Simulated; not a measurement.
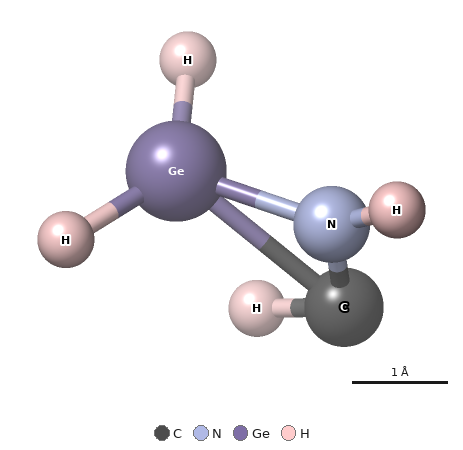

Figure 1. The structure (ball-and-stick view, seen at a tilt). Sticks mark near contacts.

**Single-point calculation of CH₄GeN (charge +1)**

The run: single-point calculation of CH₄GeN, charge +1. Method and program: RKS PBE-D4/def2-TZVPP.

The geometry comes from this level: PBE0-D4/def2-TZVP.

## Log
```
Functional definition: PBE
  name "PBE"
  cite "Perdew, Burke & Ernzerhof, Phys. Rev. Lett. 77, 3865 (1996) doi:10.1103/PhysRevLett.77.3865"
  parent pbe
  parameter kappa = 0.804
  parameter beta = 0.06672455060314922
  exchange = pbe_x(kappa = kappa, mu = beta*pi^2/3)
  correlation = pbe_c(beta = beta)
929 factors; their error is unknown
mean field evaluation 1: about -59069.7292 eV, gradient 9.5e1 eV
mean field evaluation 2: about -58909.6010 eV, gradient 2.1e2 eV
mean field evaluation 4: about -59077.9130 eV, gradient 6.0e1 eV
mean field evaluation 8: about -59088.9842 eV, gradient 1.5e-1 eV
mean field evaluation 16: about -59088.9635 eV, gradient 1.6e-3 eV
mean field -59088.96352451 eV, -2171.4793575878 hartree, gradient 7.5e-5 eV, S^2 0.000000; 0 other end points of the search recorded, 0 dependent functions left out
reference -59088.96355838 eV, -2171.4793588326 hartree; 24, 24 occupied and 142, 142 virtual orbitals, 929 factors
Total energy: -59089.05695689 eV, -2171.4827911644 hartree
```

This output came from the following input.

## Input
```yaml
crystal:
  periodic: [false, false, false]
  atoms:
    - {symbol: C, position_ang: [-1.143759, -1.393257, 0.168871]}
    - {symbol: N, position_ang: [-0.435456, -0.751749, 1.022439]}
    - {symbol: Ge, position_ang: [0.015605, 0.544776, -0.217285]}
    - {symbol: H, position_ang: [-1.155097, -0.879175, -0.897683]}
    - {symbol: H, position_ang: [1.317838, 0.243290, -0.924411]}
    - {symbol: H, position_ang: [-0.921966, 1.730737, -0.183753]}
    - {symbol: H, position_ang: [-0.310943, -1.044990, 1.987813]}
basis:
  gaussian: {orbitals: def2-TZVPP}
total_charge: 1
hamiltonian: {xc: pbe, dispersion: d4}
```

Command:
```bash
dft run in.yaml --threads 2 --pin off --events-out ev --progress --plain --max-ram 4352MiB
```

## Key numbers

| quantity | value |
| --- | --- |
| outcome | converged |
| total energy | −59089.0570 eV |
| mean-field energy | −59088.9636 eV |
| dispersion energy | −0.0934 eV |
| SCF solution under orbital rotations | stable |
| hardware | 2 threads of Arm Neoverse V1, 23 GiB of memory available, shared host |
| wall time | 1.9 s (CPU time 3.6 s) |
| peak memory | 0.17 GiB |
